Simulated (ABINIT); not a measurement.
# Quasiparticle gap of BaO (Fm-3m) in ABINIT

How does a plane-wave GW calculation on BaO (Fm-3m) run from the first input to the gap?

Method: PBE and many-body steps on it, plane waves, in ABINIT 10.8.3.

The database entry behind the starting cell differs from later determinations by our own check (about 0.7 % short), so it need not match the best structure at ambient conditions.

## 1. The starting structure

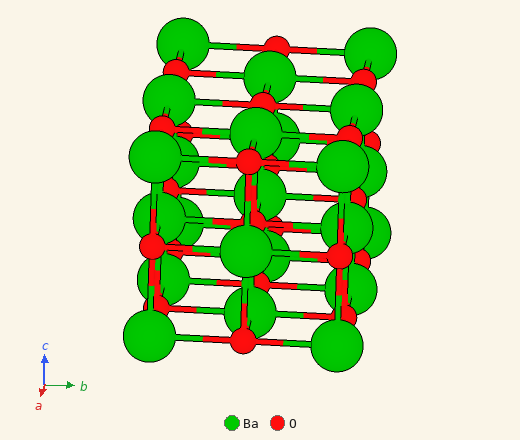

The starting structure, seen slightly off an axis (barium green, oxygen red). 2×1×1 cells are drawn. This picture shows the conventional cell, with its axes. Some periodic images of atoms are drawn too.

The cell and positions come from the Crystallography Open Database and are kept as given unless a step says otherwise.

## 2. Ground state

This step: ABINIT 10.8.3; DFT, PBE with spin-orbit coupling, plane waves, norm-conserving pseudopotentials.

The ground-state density comes first.

The input, run.abi:

```
acell 3*1.0 Angstrom
rprim 
  -0.000000000000 2.750000000000 2.750000000000
  2.750000000000 -0.000000000000 2.750000000000
  2.750000000000 2.750000000000 -0.000000000000
ntypat 2
znucl 56 8
natom 2
typat 1 2
xred 
  0.000000000000 0.000000000000 0.000000000000
  0.500000000000 0.500000000000 0.500000000000
pp_dirpath "pseudos"
pseudos "Ba.upf, O.upf"
ecut 36
nspinor 2
ngkpt 6 6 6
nshiftk 1
shiftk 0 0 0
kptopt 1
chksymbreak 0
nband 26
occopt 1
tolvrs 1e-10
nstep 60
prtwf 0
optforces 0
optstress 0
indata_prefix "in"
outdata_prefix "out"
tmpdata_prefix "tmp"
```

Started as:

```
OMP_NUM_THREADS=1 mpirun -n 4 abinit run.abi > log
```

Numbers of over 12 decimals in the logs are rounded to 6 here.

The log of the run:

```text
.Version 10.8.3 of ABINIT. v10.8.2 released Aug 2026.

 Symmetries : space group Fm -3 m (#225); Bravais cF (face-center cubic)
================================================================================
 Values of the parameters that define the memory need of the present run
     intxc =       0    ionmov =       0      iscf =       7    lmnmax =      18
     lnmax =      18     mgfft =      40  mpssoang =       5    mqgrid =    3001
     natom =       2  nloc_mem =       1    nspden =       1   nspinor =       2
    nsppol =       1      nsym =      48    n1xccc =    2501    ntypat =       2
    occopt =       1   xclevel =       2
-    mband =          26        mffmem =           1         mkmem =           4
       mpw =        2914          nfft =       64000          nkpt =          16
================================================================================
  Rough estimation (10% accuracy) of disk space for files :
================================================================================

--------------------------------------------------------------------------------
------------- Echo of variables that govern the present computation ------------
--------------------------------------------------------------------------------
 -outvars: echo values of preprocessed input variables --------
            acell      1.8897261259E+00  1.8897261259E+00  1.8897261259E+00 Bohr

      chksymbreak           0
             ecut      3.60000000E+01 Hartree
-          fftalg         312

              ixc     -101130
              kpt      0.00000000E+00  0.00000000E+00  0.00000000E+00
                       1.66666667E-01  0.00000000E+00  0.00000000E+00
                       3.33333333E-01  0.00000000E+00  0.00000000E+00
                       5.00000000E-01  0.00000000E+00  0.00000000E+00
                       1.66666667E-01  1.66666667E-01  0.00000000E+00
                       3.33333333E-01  1.66666667E-01  0.00000000E+00
                       5.00000000E-01  1.66666667E-01  0.00000000E+00
                      -3.33333333E-01  1.66666667E-01  0.00000000E+00
                      -1.66666667E-01  1.66666667E-01  0.00000000E+00
   [... 5 further rows ...]
                      -3.33333333E-01  3.33333333E-01  1.66666667E-01
                      -3.33333333E-01  5.00000000E-01  1.66666667E-01
         kptrlatt        6    0    0      0    6    0      0    0    6
          kptrlen      4.40958592E+01
P           mkmem           4
            natom           2
            nband          26
            ngfft          40      40      40
             nkpt          16
          nspinor           2
            nstep          60
             nsym          48
           ntypat           2
              occ      1.000000  1.000000  1.000000  1.000000  1.000000  1.000000
                       1.000000  1.000000  1.000000  1.000000  1.000000  1.000000
                       1.000000  1.000000  1.000000  1.000000  0.000000  0.000000
                       0.000000  0.000000  0.000000  0.000000  0.000000  0.000000
                       0.000000  0.000000
        optforces           0
        optstress           0
            prtwf           0
            rprim     -0.0000000000E+00  2.7500000000E+00  2.7500000000E+00
[...]
spgroup         225

           tolvrs      1.00000000E-10

             xred      0.0000000000E+00  0.0000000000E+00  0.0000000000E+00
[...]
znucl       56.00000    8.00000

================================================================================

 chkinp: Checking input parameters for consistency.

================================================================================
== DATASET  1 ==================================================================
-   mpi_nproc: 4, omp_nthreads: 1 (-1 if OMP is not activated)

--- !DatasetInfo
iteration_state: {dtset: 1, }
dimensions: {natom: 2, nkpt: 16, mband: 26, nsppol: 1, nspinor: 2, nspden: 1, mpw: 2914, }
cutoff_energies: {ecut:  36.0, pawecutdg:  -1.0, }
electrons: {nelect:   1.60000000E+01, charge:   0.00000000E+00, occopt:   1.00000000E+00, tsmear:   1.00000000E-02, }

 Real(R)+Recip(G) space primitive vectors, cartesian coordinates (Bohr,Bohr^-1):
 R(1)=  0.0000000  5.1967468  5.1967468  G(1)= -0.0962140  0.0962140  0.0962140
 R(2)=  5.1967468  0.0000000  5.1967468  G(2)=  0.0962140 -0.0962140  0.0962140
 R(3)=  5.1967468  5.1967468  0.0000000  G(3)=  0.0962140  0.0962140 -0.0962140
 Unit cell volume ucvol=  2.8068854E+02 bohr^3
 Angles (23,13,12)=  6.00000000E+01  6.00000000E+01  6.00000000E+01 degrees

 getcut: wavevector=  0.0000  0.0000  0.0000  ngfft=  40  40  40
         ecut(hartree)=     36.000   => boxcut(ratio)=   2.01510

--- Pseudopotential description ------------------------------------------------
- Ba Generated using ONCVPSP code by D. R. Hamann
- 56.00000  10.00000  180419                  znucl, zion, pspdat
12 -101130 2 -1 1958                          pspcod,pspxc,lmax,lloc,mmax
     nproj     2     4     4     0
     spin-orbit psp
        nprojso     4     4     0
  pspatm : epsatm=   26.75230557
         --- l  ekb(1:nproj) -->
[...]
1    4.978102    0.415169    0.012799    0.000491
             2    2.533363    0.416634    0.001442    0.000020
  spin-orbit 1   -0.421689    0.288442    0.063418   -0.006729
  spin-orbit 2    0.049983   -0.043624    0.011004   -0.000570
 pspatm: atomic psp has been read  and splines computed

- O Generated using ONCVPSP code by D. R. Hamann
-  8.00000   6.00000  180423                  znucl, zion, pspdat
12 -101130 2 -1 936                           pspcod,pspxc,lmax,lloc,mmax
     nproj     2     2     2     0
     spin-orbit psp
        nprojso     2     2     0
  pspatm : epsatm=    6.19737341
         --- l  ekb(1:nproj) -->
[...]
2   -1.331628   -0.000000
  spin-orbit 1    0.006511    0.001986
  spin-orbit 2   -0.000439    0.000281
 pspatm: atomic psp has been read  and splines computed

   5.27194864E+02                                ecore*ucvol(ha*bohr**3)
--------------------------------------------------------------------------------

_setup2: Arith. and geom. avg. npw (full set) are    2900.005    2899.988

================================================================================

--- !BeginCycle
iteration_state: {dtset: 1, }
solver: {iscf: 7, nstep: 60, nline: 4, wfoptalg: 0, }
tolerances: {tolvrs: 1.00E-10, }

     iter   Etot(hartree)      deltaE(h)  residm     vres2
 ETOT  1  -44.496315999876    -4.450E+01 4.747E-02 1.125E+03
 ETOT  2  -43.834715170091     6.616E-01 2.027E-02 3.550E+03
 ETOT  3  -44.708161733279    -8.734E-01 1.357E-02 1.473E+02
 ETOT  4  -44.742902464971    -3.474E-02 3.556E-03 3.432E+00
 ETOT  5  -44.741742528941     1.160E-03 7.263E-04 6.821E+00
 ETOT  6  -44.743267491801    -1.525E-03 4.364E-04 4.492E-01
 ETOT  7  -44.743317639153    -5.015E-05 1.456E-04 2.245E-01
 ETOT  8  -44.743365061124    -4.742E-05 1.088E-04 6.667E-03
 ETOT  9  -44.743366478336    -1.417E-06 9.553E-05 2.154E-05
 ETOT 10  -44.743366479938    -1.602E-09 3.064E-05 1.069E-06
 ETOT 11  -44.743366480178    -2.401E-10 8.309E-05 2.887E-08
 ETOT 12  -44.743366480187    -9.052E-12 2.785E-05 4.723E-12

 At SCF step   12       vres2   =  4.72E-12 < tolvrs=  1.00E-10 =>converged.

--- !ResultsGS
iteration_state: {dtset: 1, }
comment   : Summary of ground state results
lattice_vectors:
- [ -0.0000000,   5.1967468,   5.1967468, ]
- [  5.1967468,  -0.0000000,   5.1967468, ]
- [  5.1967468,   5.1967468,  -0.0000000, ]
lattice_lengths: [   7.34931,    7.34931,    7.34931, ]
lattice_angles: [ 60.000,  60.000,  60.000, ] # degrees, (23, 13, 12)
lattice_volume:   2.8068854E+02
convergence: {deltae: -9.052E-12, res2:  4.723E-12, residm:  2.785E-05, diffor:  0.000E+00, }
etotal    :  -4.47433665E+01
entropy   :   0.00000000E+00
fermie    :   2.14119996E-01
cartesian_stress_tensor: null
pressure_GPa: null
xred      :
- [  0.0000E+00,   0.0000E+00,   0.0000E+00, Ba]
- [  5.0000E-01,   5.0000E-01,   5.0000E-01,  O]
cartesian_forces: null
force_length_stats: {min: null, max: null, mean: null, }

 Integrated electronic density in atomic spheres:
 ------------------------------------------------
 Atom  Sphere_radius  Integrated_density
    1        2.00000          5.29957261
    2        2.00000          6.08005988
================================================================================

 ----iterations are completed or convergence reached----

 Mean square residual over all n,k,spin=   13.402E-08; max=  27.849E-06
 reduced coordinates (array xred) for    2 atoms
       0.000000000000      0.000000000000      0.000000000000
       0.500000000000      0.500000000000      0.500000000000
 rms dE/dt=  0.0000E+00; max dE/dt=  0.0000E+00; dE/dt below (all hartree)
    1       0.000000000000      0.000000000000      0.000000000000
    2       0.000000000000      0.000000000000      0.000000000000

 cartesian coordinates (angstrom) at end:
    1      0.000000     0.000000     0.000000
    2      2.750000     2.750000     2.750000
 length scales=  1.889726125908  1.889726125908  1.889726125908 bohr
              =  1.000000000000  1.000000000000  1.000000000000 angstroms
 prteigrs : about to open file out_EIG
 Fermi (or HOMO) energy (hartree) =   0.21412   Average Vxc (hartree)=  -0.36581
 Eigenvalues (hartree) for nkpt=  16  k points:
 kpt#   1, nband= 26, wtk=  0.00463, kpt=  0.0000  0.0000  0.0000 (reduced coord)
  -0.73817   -0.73817   -0.34023   -0.34023   -0.22233   -0.22233   -0.14407   -0.14407
  -0.14407   -0.14407    0.19336    0.19336    0.19754    0.19754    0.19754    0.19754
   0.34690    0.34690    0.38397    0.38397    0.38397    0.38397    0.38741    0.38741
   0.47072    0.47072
 prteigrs : prtvol=0 or 1, do not print more k-points.

--- !EnergyTerms
iteration_state     : {dtset: 1, }
comment             : Components of total free energy in Hartree
kinetic             :  1.75974718899167E+01
hartree             :  7.15025537324868E+00
xc                  : -1.09422798287006E+01
Ewald energy        : -3.62875665574323E+01
psp_core            :  1.87822013160562E+00
local_psp           : -2.50959995231963E+01
non_local_psp       :  9.56532034371368E-01
total_energy        : -4.47433664801868E+01
total_energy_eV     : -1.21752902723784E+03
band_energy         : -2.23129074014586E+00

== END DATASET(S) ==============================================================
================================================================================

 -outvars: echo values of variables after computation  --------
           etotal     -4.4743366480E+01
            nband          26
             nkpt          16
          spgroup         225
 [... the other variables as echoed above ...]

 Calculation completed.
```

Run time: 29 s. Hardware: 4 MPI ranks of Arm Neoverse V2, shared host; peak memory 0.32 GiB.

Numbers from this step:

```
total energy               : -1217.5290 eV
gap                        : 1.888 eV
k of the valence top       : 0.5, 0.5, 0
k of the conduction bottom : 0.5, 0.5, 0
least direct gap           : 1.888 eV
```

The gap is direct, at (0.500, 0.500, 0.000).

[end of part 1 of 3]

[Paths, hosts, dates, memory and timing lines, banners, echoed tables and standing remarks are left out of the program output.]

[Logs are printed without paths, hosts, clocks, repeated set-up lines and the standing remarks that a program may print on its own settings, such as how far it seeks lower states.]

[Runs of the session that timed out or met a known fault of the program may be left out.]

[Hosts, paths, dates, database ids (printed as entryN), source tags and the programs' standing remarks are cut or masked in the printed files.]

[G0W0 gaps are taken among the corrected bands and points alone; a level outside them can change the order at an edge.]

[Where the unnamed code stands beside ABINIT at settings called matched, ABINIT's density can come from a denser mesh and the files from another edition; pairs whose starting gaps differed by over 0.03 eV were left out, so agreement reads better than it is.]
